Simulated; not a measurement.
# TiBrO: parallel and opposed starts, part 2 of 2

Does TiBrO prefer parallel or opposed moments?

Plane-wave spin-polarised DFT; first run at PBEsol with U = 3 eV on Ti d; each input names its own settings.

So far, largest site moment (μB): step 2 (order 1, typed as ferro ++) 0.684; step 3 (order 2, typed as antiferro +−) 0.679.

## Step 4: Start 3: antiferro q=(1/2,0,0) +−+−

Level of this step: PBEsol with U = 3 eV on Ti d; plane-wave spin-polarised DFT, collinear, default PAW files, self-consistent single point.

Wavevectors q are in fractions of the reciprocal vectors of the first cell as typed.

To compare like with like, the orbital state of the lowest run so far is carried over.

This order needs a doubled cell of 12 atoms.

Input file input.yaml:

```yaml
crystal:
  lattice:
    - [6.974, 0.0, 0.0]
    - [0.0, 3.787, 0.0]
    - [0.0, 0.0, 8.529]
  atoms:
    - { symbol: Ti, position: [0.0, 0.5, 0.1108], spin: 1.0 }
    - { symbol: Ti, position: [0.5, 0.5, 0.1108], spin: -1.0 }
    - { symbol: Ti, position: [0.25, 0.0, 0.8892], spin: 1.0 }
    - { symbol: Ti, position: [0.75, 0.0, 0.8892], spin: -1.0 }
    - { symbol: Br, position: [0.25, 0.5, 0.328] }
    - { symbol: Br, position: [0.75, 0.5, 0.328] }
    - { symbol: Br, position: [0.0, 0.0, 0.672] }
    - { symbol: Br, position: [0.5, 0.0, 0.672] }
    - { symbol: O, position: [0.25, 0.5, 0.945] }
    - { symbol: O, position: [0.75, 0.5, 0.945] }
    - { symbol: O, position: [0.0, 0.0, 0.055] }
    - { symbol: O, position: [0.5, 0.0, 0.055] }
magnetization:
  spin_polarized: true
kpoints:
  mp_grid: { grid: [5, 8, 4] }
hamiltonian:
  xc: pbesol
  hubbard:
    occupation_matrices:
      a0_more:
        matrix:
          - [0.8383, 0.0, 0.0, -0.2963, 0.0]
          - [0.0, 0.2157, 0.0, 0.0, 0.0]
          - [0.0, 0.0, 0.1357, 0.0, 0.0]
          - [-0.2963, 0.0, 0.0, 0.4087, 0.0]
          - [0.0, 0.0, 0.0, 0.0, 0.1151]
      a0_less:
        matrix:
          - [0.095, 0.0, 0.0, 0.0684, 0.0]
          - [0.0, 0.1967, 0.0, 0.0, 0.0]
          - [0.0, 0.0, 0.1156, 0.0, 0.0]
          - [0.0684, 0.0, 0.0, 0.1922, 0.0]
          - [0.0, 0.0, 0.0, 0.0, 0.1017]
      a1_more:
        matrix:
          - [0.8383, 0.0, 0.0, -0.2963, 0.0]
          - [0.0, 0.2157, 0.0, 0.0, 0.0]
          - [0.0, 0.0, 0.1357, 0.0, 0.0]
          - [-0.2963, 0.0, 0.0, 0.4087, 0.0]
          - [0.0, 0.0, 0.0, 0.0, 0.1151]
      a1_less:
        matrix:
          - [0.095, 0.0, 0.0, 0.0684, 0.0]
          - [0.0, 0.1967, 0.0, 0.0, 0.0]
          - [0.0, 0.0, 0.1156, 0.0, 0.0]
          - [0.0684, 0.0, 0.0, 0.1922, 0.0]
          - [0.0, 0.0, 0.0, 0.0, 0.1017]
    sites:
      - { site: 0, l: d, u_eff: 3.0, starting_ns: [{ spin: up, occupation_matrix: a0_more }, { spin: down, occupation_matrix: a0_less }] }
      - { site: 1, l: d, u_eff: 3.0, starting_ns: [{ spin: up, occupation_matrix: a0_less }, { spin: down, occupation_matrix: a0_more }] }
      - { site: 2, l: d, u_eff: 3.0, starting_ns: [{ spin: up, occupation_matrix: a1_more }, { spin: down, occupation_matrix: a1_less }] }
      - { site: 3, l: d, u_eff: 3.0, starting_ns: [{ spin: up, occupation_matrix: a1_less }, { spin: down, occupation_matrix: a1_more }] }
    projectors: ortho-atomic
scf:
  occupations: { method: fermi_dirac, width: 0.02 }
  lower_state_search: "off"
checkpoint:
  write: ground.run
  compress: false
  write_wavefunctions: false
  write_every: 100000
```

Launch:

```console
$ dft run input.yaml --threads 4 --pin off --max-ram 15360MiB --backend cpu --events-out ev --progress --plain --runs-dir out
```

Numbers of over 12 decimals in the logs are rounded to 6 here.

The log of the run:

```text
[...]
Crystal: 12 atoms, lattice volume = 225.255 Å³
Basis set: ecut = 420 eV, 4431 PW (Γ)
Bands: 64, of which v1, the nominal top of the filled ones, is band 50 counted from 1 (49 counted from 0)
Symmetry: 4 space group operations
[...]
k-points: 55 of 160
[...]
Starting moments: Σ|m| = 4 μB on 4 of 12 sites
[...]
Free energy (F): -23092.353848 eV
[...]
Internal energy: -23092.353848 eV  (E = F + TS)
E sigma→0 (E₀):  -23092.353848 eV
Fermi energy:    7.289803 eV
[...]
--- Specified on-site occupations, and those of the state reported ---
  electrons in the specified blocks: 9.6588 specified, 9.6661 found
[...]
Occupation matrices written to <dir>
[key lines of the parts left out:]
SCF converged after 15 iterations
Magnetization: 0.0000 μB (50.0000 up, 50.0000 down)
```

Elapsed: 30 s, on 4 threads of Arm Neoverse V1, shared host; peak memory 1.6 GiB; 2 min of CPU time.

Site moment by atom:

| atom | site moment (μB) |
| --- | --- |
| Ti1 | 0.668 |
| Ti2 | -0.668 |
| Ti3 | 0.668 |
| Ti4 | -0.668 |
| Br5 | 0.001 |
| Br6 | -0.001 |
| Br7 | 0.001 |
| Br8 | -0.001 |
| O9 | -0.023 |
| O10 | 0.023 |
| O11 | -0.023 |
| O12 | 0.023 |

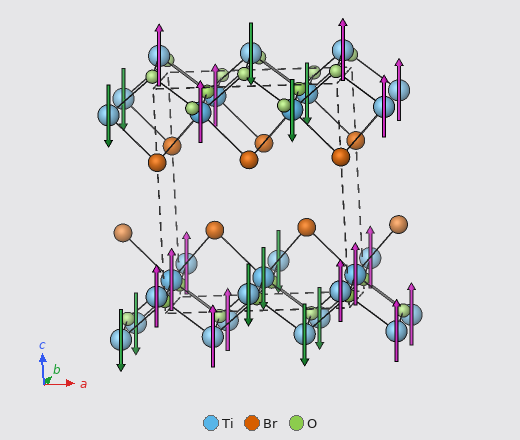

Site moment as arrows, the longest 0.668 μB. Up and down stand for the sign. Arrows give size and sign along the axis of quantisation, drawn up and down the page. The two directions have two colours. Some periodic images of atoms are drawn too.

The run ends antiferromagnetic, with moments up to 0.668 μB, 5.91 meV an atom below the first run in free energy.

## Step 5: Run 4 (antiferro q=(1/2,1/2,0) +−+−)

A self-consistent run from these starting moments shows which magnetic state they lead to.

The shells start from the occupation matrices of the lowest run so far, in the hope that the orders share one orbital state.

This order needs a doubled cell of 12 atoms.

This run holds the same structure in another cell (b 3.787 → 5.148 Å, γ 90.0 → 47.4°).

Input file input.yaml:

```yaml
crystal:
  lattice:
    - [6.974, 0.0, 0.0]
    - [3.487, 3.787, 0.0]
    - [0.0, 0.0, 8.529]
  atoms:
    - { symbol: Ti, position: [0.75, 0.5, 0.1108], spin: 1.0 }
    - { symbol: Ti, position: [0.25, 0.5, 0.1108], spin: -1.0 }
    - { symbol: Ti, position: [0.25, 0.0, 0.8892], spin: 1.0 }
    - { symbol: Ti, position: [0.75, 0.0, 0.8892], spin: -1.0 }
    - { symbol: Br, position: [0.0, 0.5, 0.328] }
    - { symbol: Br, position: [0.5, 0.5, 0.328] }
    - { symbol: Br, position: [0.0, 0.0, 0.672] }
    - { symbol: Br, position: [0.5, 0.0, 0.672] }
    - { symbol: O, position: [0.0, 0.5, 0.945] }
    - { symbol: O, position: [0.5, 0.5, 0.945] }
    - { symbol: O, position: [0.0, 0.0, 0.055] }
    - { symbol: O, position: [0.5, 0.0, 0.055] }
magnetization:
  spin_polarized: true
kpoints:
  mp_grid: { grid: [6, 8, 4] }
hamiltonian:
  xc: pbesol
  hubbard:
    occupation_matrices:
      a0_more:
        matrix:
          - [0.8395, -0.0026, 0.0, -0.2906, 0.0]
          - [-0.0026, 0.2169, 0.0, 0.0007, 0.0]
          - [0.0, 0.0, 0.1334, 0.0, 0.0]
          - [-0.2906, 0.0007, 0.0, 0.3978, 0.0]
          - [0.0, 0.0, 0.0, 0.0, 0.1164]
      a0_less:
        matrix:
          - [0.1016, 0.0002, 0.0, 0.0714, 0.0]
          - [0.0002, 0.1977, 0.0, 0.0005, 0.0]
          - [0.0, 0.0, 0.1182, 0.0, 0.0]
          - [0.0714, 0.0005, 0.0, 0.1932, 0.0]
          - [0.0, 0.0, 0.0, 0.0, 0.1018]
      a1_more:
        matrix:
          - [0.8395, -0.0026, 0.0, -0.2906, 0.0]
          - [-0.0026, 0.2169, 0.0, 0.0007, 0.0]
          - [0.0, 0.0, 0.1334, 0.0, 0.0]
          - [-0.2906, 0.0007, 0.0, 0.3978, 0.0]
          - [0.0, 0.0, 0.0, 0.0, 0.1164]
      a1_less:
        matrix:
          - [0.1016, 0.0002, 0.0, 0.0714, 0.0]
          - [0.0002, 0.1977, 0.0, 0.0005, 0.0]
          - [0.0, 0.0, 0.1182, 0.0, 0.0]
          - [0.0714, 0.0005, 0.0, 0.1932, 0.0]
          - [0.0, 0.0, 0.0, 0.0, 0.1018]
    sites:
      - { site: 0, l: d, u_eff: 3.0, starting_ns: [{ spin: up, occupation_matrix: a0_more }, { spin: down, occupation_matrix: a0_less }] }
      - { site: 1, l: d, u_eff: 3.0, starting_ns: [{ spin: up, occupation_matrix: a0_less }, { spin: down, occupation_matrix: a0_more }] }
      - { site: 2, l: d, u_eff: 3.0, starting_ns: [{ spin: up, occupation_matrix: a1_more }, { spin: down, occupation_matrix: a1_less }] }
      - { site: 3, l: d, u_eff: 3.0, starting_ns: [{ spin: up, occupation_matrix: a1_less }, { spin: down, occupation_matrix: a1_more }] }
    projectors: ortho-atomic
scf:
  occupations: { method: fermi_dirac, width: 0.02 }
  lower_state_search: "off"
checkpoint:
  write: ground.run
  compress: false
  write_wavefunctions: false
  write_every: 100000
```

The log of the run:

```text
[...]
Free energy (F): -23092.352244 eV
[...]
Internal energy: -23092.352244 eV  (E = F + TS)
E sigma→0 (E₀):  -23092.352244 eV
Fermi energy:    7.329536 eV
[...]
--- Specified on-site occupations, and those of the state reported ---
  electrons in the specified blocks: 9.6660 specified, 9.6659 found
[...]
Occupation matrices written to <dir>
[key lines of the parts left out:]
SCF converged after 14 iterations
Magnetization: 0.0000 μB (50.0000 up, 50.0000 down)
```

Elapsed: 44 s, on 4 threads; peak memory 2.4 GiB.

The run ends antiferromagnetic, with moments up to 0.667 μB, 5.77 meV an atom below the first run in free energy.

## Step 6: Order 5, typed as antiferro q=(0,1/2,0) +−+−

The shells start from the occupation matrices of the lowest run so far, in the hope that the orders share one orbital state.

The cell is doubled to 12 atoms to hold this order.

This run holds the same structure in another cell (a 6.974 → 3.487 Å, b 5.148 → 7.574 Å, γ 47.4 → 90.0°).

input.yaml, the sections that differ from step 5:

```yaml
crystal:
  lattice:
    - [3.487, 0.0, 0.0]
    - [0.0, 7.574, 0.0]
    - [0.0, 0.0, 8.529]
  atoms:
    - { symbol: Ti, position: [0.0, 0.25, 0.1108], spin: 1.0 }
    - { symbol: Ti, position: [0.0, 0.75, 0.1108], spin: -1.0 }
    - { symbol: Ti, position: [0.5, 0.0, 0.8892], spin: 1.0 }
    - { symbol: Ti, position: [0.5, 0.5, 0.8892], spin: -1.0 }
    - { symbol: Br, position: [0.5, 0.25, 0.328] }
    - { symbol: Br, position: [0.5, 0.75, 0.328] }
    - { symbol: Br, position: [0.0, 0.0, 0.672] }
    - { symbol: Br, position: [0.0, 0.5, 0.672] }
    - { symbol: O, position: [0.5, 0.25, 0.945] }
    - { symbol: O, position: [0.5, 0.75, 0.945] }
    - { symbol: O, position: [0.0, 0.0, 0.055] }
    - { symbol: O, position: [0.0, 0.5, 0.055] }
kpoints:
  mp_grid: { grid: [10, 4, 4] }
# magnetization, hamiltonian, scf, checkpoint: as in step 5
```

The log of the run:

```text
[...]
Crystal: 12 atoms, lattice volume = 225.255 Å³
Basis set: ecut = 420 eV, 4391 PW (Γ)
Bands: 64, of which v1, the nominal top of the filled ones, is band 50 counted from 1 (49 counted from 0)
Symmetry: 2 space group operations
k-points: 84 of 160
[...]
Starting moments: Σ|m| = 4 μB on 4 of 12 sites
[...]
Free energy (F): -23092.278057 eV
[...]
Internal energy: -23092.278057 eV  (E = F + TS)
E sigma→0 (E₀):  -23092.278057 eV
Fermi energy:    7.354123 eV
[...]
--- Specified on-site occupations, and those of the state reported ---
  electrons in the specified blocks: 9.6660 specified, 9.6569 found
[...]
Occupation matrices written to <dir>
[key lines of the parts left out:]
SCF converged after 15 iterations
Magnetization: 0.0000 μB (50.0000 up, 50.0000 down)
```

Wall time 36 s (4 threads); peak memory 2.1 GiB; 2.4 min of CPU time.

The run ends antiferromagnetic, with moments up to 0.681 μB, 0.411 meV an atom above the first run in free energy.

## Step 7: Order 6, typed as ferro ++

The same order again, its shells started from the orbital state of the lowest run.

Input file input.yaml:

```yaml
crystal:
  lattice:
    - [3.487, 0.0, 0.0]
    - [0.0, 3.787, 0.0]
    - [0.0, 0.0, 8.529]
  atoms:
    - { symbol: Ti, position: [0.0, 0.5, 0.1108], spin: 1.0 }
    - { symbol: Ti, position: [0.5, 0.0, 0.8892], spin: 1.0 }
    - { symbol: Br, position: [0.5, 0.5, 0.328] }
    - { symbol: Br, position: [0.0, 0.0, 0.672] }
    - { symbol: O, position: [0.5, 0.5, 0.945] }
    - { symbol: O, position: [0.0, 0.0, 0.055] }
magnetization:
  spin_polarized: true
kpoints:
  mp_grid: { grid: [10, 8, 4] }
hamiltonian:
  xc: pbesol
  hubbard:
    occupation_matrices:
      a0_more:
        matrix:
          - [0.8395, -0.0026, 0.0, -0.2906, 0.0]
          - [-0.0026, 0.2169, 0.0, 0.0007, 0.0]
          - [0.0, 0.0, 0.1334, 0.0, 0.0]
          - [-0.2906, 0.0007, 0.0, 0.3978, 0.0]
          - [0.0, 0.0, 0.0, 0.0, 0.1164]
      a0_less:
        matrix:
          - [0.1016, 0.0002, 0.0, 0.0714, 0.0]
          - [0.0002, 0.1977, 0.0, 0.0005, 0.0]
          - [0.0, 0.0, 0.1182, 0.0, 0.0]
          - [0.0714, 0.0005, 0.0, 0.1932, 0.0]
          - [0.0, 0.0, 0.0, 0.0, 0.1018]
      a1_more:
        matrix:
          - [0.8395, -0.0026, 0.0, -0.2906, 0.0]
          - [-0.0026, 0.2169, 0.0, 0.0007, 0.0]
          - [0.0, 0.0, 0.1334, 0.0, 0.0]
          - [-0.2906, 0.0007, 0.0, 0.3978, 0.0]
          - [0.0, 0.0, 0.0, 0.0, 0.1164]
      a1_less:
        matrix:
          - [0.1016, 0.0002, 0.0, 0.0714, 0.0]
          - [0.0002, 0.1977, 0.0, 0.0005, 0.0]
          - [0.0, 0.0, 0.1182, 0.0, 0.0]
          - [0.0714, 0.0005, 0.0, 0.1932, 0.0]
          - [0.0, 0.0, 0.0, 0.0, 0.1018]
    sites:
      - { site: 0, l: d, u_eff: 3.0, starting_ns: [{ spin: up, occupation_matrix: a0_more }, { spin: down, occupation_matrix: a0_less }] }
      - { site: 1, l: d, u_eff: 3.0, starting_ns: [{ spin: up, occupation_matrix: a1_more }, { spin: down, occupation_matrix: a1_less }] }
    projectors: ortho-atomic
scf:
  occupations: { method: fermi_dirac, width: 0.02 }
  lower_state_search: "off"
checkpoint:
  write: ground.run
  compress: false
  write_wavefunctions: false
  write_every: 100000
```

The log of the run:

```text
[...]
Crystal: 6 atoms, lattice volume = 112.628 Å³
Basis set: ecut = 420 eV, 2215 PW (Γ)
Bands: 32, of which v1, the nominal top of the filled ones, is band 25 counted from 1 (24 counted from 0)
Symmetry: 4 space group operations
k-points: 110 of 320
[...]
Starting moments: Σ|m| = 2 μB on 2 of 6 sites
[...]
Free energy (F): -11546.141492 eV
[...]
Internal energy: -11546.141492 eV  (E = F + TS)
E sigma→0 (E₀):  -11546.141492 eV
Fermi energy:    7.267412 eV
[...]
--- Specified on-site occupations, and those of the state reported ---
  electrons in the specified blocks: 4.8330 specified, 4.8296 found
[...]
Occupation matrices written to <dir>
[key lines of the parts left out:]
SCF converged after 14 iterations
Magnetization: 2.0000 μB (26.0000 up, 24.0000 down)
```

The job ended after 19 s (4 threads; peak memory 0.95 GiB; 72 s of CPU time).

The run ends ferromagnetic, with moments up to 0.684 μB.

It ends on the same state as the earlier run of this order.

## Step 8: Order 7, typed as antiferro +−

The same order again, its shells started from the orbital state of the lowest run.

Changes to input.yaml since step 7:

```diff
@@ -7,3 +7,3 @@
     - { symbol: Ti, position: [0.0, 0.5, 0.1108], spin: 1.0 }
-    - { symbol: Ti, position: [0.5, 0.0, 0.8892], spin: 1.0 }
+    - { symbol: Ti, position: [0.5, 0.0, 0.8892], spin: -1.0 }
     - { symbol: Br, position: [0.5, 0.5, 0.328] }
@@ -50,3 +50,3 @@
       - { site: 0, l: d, u_eff: 3.0, starting_ns: [{ spin: up, occupation_matrix: a0_more }, { spin: down, occupation_matrix: a0_less }] }
-      - { site: 1, l: d, u_eff: 3.0, starting_ns: [{ spin: up, occupation_matrix: a1_more }, { spin: down, occupation_matrix: a1_less }] }
+      - { site: 1, l: d, u_eff: 3.0, starting_ns: [{ spin: up, occupation_matrix: a1_less }, { spin: down, occupation_matrix: a1_more }] }
     projectors: ortho-atomic
```

The log of the run:

```text
[...]
Crystal: 6 atoms, lattice volume = 112.628 Å³
Basis set: ecut = 420 eV, 2215 PW (Γ)
Bands: 32, of which v1, the nominal top of the filled ones, is band 25 counted from 1 (24 counted from 0)
Symmetry: 2 space group operations
k-points: 110 of 320 (time reversal used)
[...]
Starting moments: Σ|m| = 2 μB on 2 of 6 sites
[...]
Free energy (F): -11546.138587 eV
[...]
Internal energy: -11546.138587 eV  (E = F + TS)
E sigma→0 (E₀):  -11546.138587 eV
Fermi energy:    7.332031 eV
[...]
--- Specified on-site occupations, and those of the state reported ---
  electrons in the specified blocks: 4.8330 specified, 4.8272 found
[...]
Occupation matrices written to <dir>
[key lines of the parts left out:]
SCF converged after 18 iterations
Magnetization: 0.0000 μB (25.0000 up, 25.0000 down)
```

Elapsed: 43 s, on 4 threads; peak memory 0.95 GiB; 2.8 min of CPU time.

The run ends antiferromagnetic, with moments up to 0.679 μB, 0.484 meV an atom above the first run in free energy.

It ends on the same state as the earlier run of this order.

## Step 9: Energies of the orders

Lowest of the starts tried; no proof of the ground state. Ranking, by row:

| typed order | final state | order kept | energy over the lowest (meV an atom) | energy (meV a magnetic atom) | largest moment (μB) | net moment (μB a cell) | atoms |
| --- | --- | --- | --- | --- | --- | --- | --- |
| antiferro q=(1/2,0,0) +-+- | antiferromagnetic | yes | 0 | 0 | 0.668 | 0 | 12 |
| antiferro q=(1/2,1/2,0) +-+- | antiferromagnetic | yes | 0.134 | 0.401 | 0.667 | 0 | 12 |
| ferro ++ | ferromagnetic | yes | 5.905 | 17.72 | 0.684 | 2 | 6 |
| antiferro q=(0,1/2,0) +-+- | antiferromagnetic | yes | 6.316 | 18.95 | 0.681 | 0 | 12 |
| antiferro +- | antiferromagnetic | yes | 6.39 | 19.17 | 0.679 | 0 | 6 |

## Step 10: Outcome

```json
{
 "lowest state found": "antiferromagnetic (typed antiferro q=(1/2,0,0) +−+−)",
 "largest site moment in that state": "0.668 μB",
 "net moment a cell in that state": "0 μB",
 "next state": "antiferromagnetic, 0.401 meV a magnetic atom higher"
}
```

Of the runs that finished, the antiferromagnetic state from the start «antiferro q=(1/2,0,0) +−+−» lies lowest, with moments up to 0.668 μB, 0.40 meV a magnetic atom below the next, another antiferromagnetic state. The two lowest states lie so close that the mesh, the functional or spin–orbit coupling could swap them. The moments on Ti change by no more than 3 % between the orders, so they keep their size.

To bear in mind: The k meshes of the cells are not all equivalent, which blurs small differences. Only the starts of this study were tried, which is no proof of the ground state: further patterns and wavevectors are not in the ranking. The cell is a database entry; whether it is the phase that this substance takes at low temperature was not checked, so the results belong to this structure alone. The program's own search for lower states was off in the run that this rests on.

[Logs and program files are shortened in this print: banners, set-up blocks, solver, clock and traceback lines can be left out without a mark of their own.]

[Logs are printed without paths, hosts, clocks, repeated set-up lines and the standing remarks that a program may print on its own settings, such as how far it seeks lower states.]

[Hosts, paths, dates, database ids (printed as entryN), source tags and the programs' standing remarks are cut or masked in the printed files.]

[Where a cell is said to come from a database of computed structures, the database is the Materials Project.]
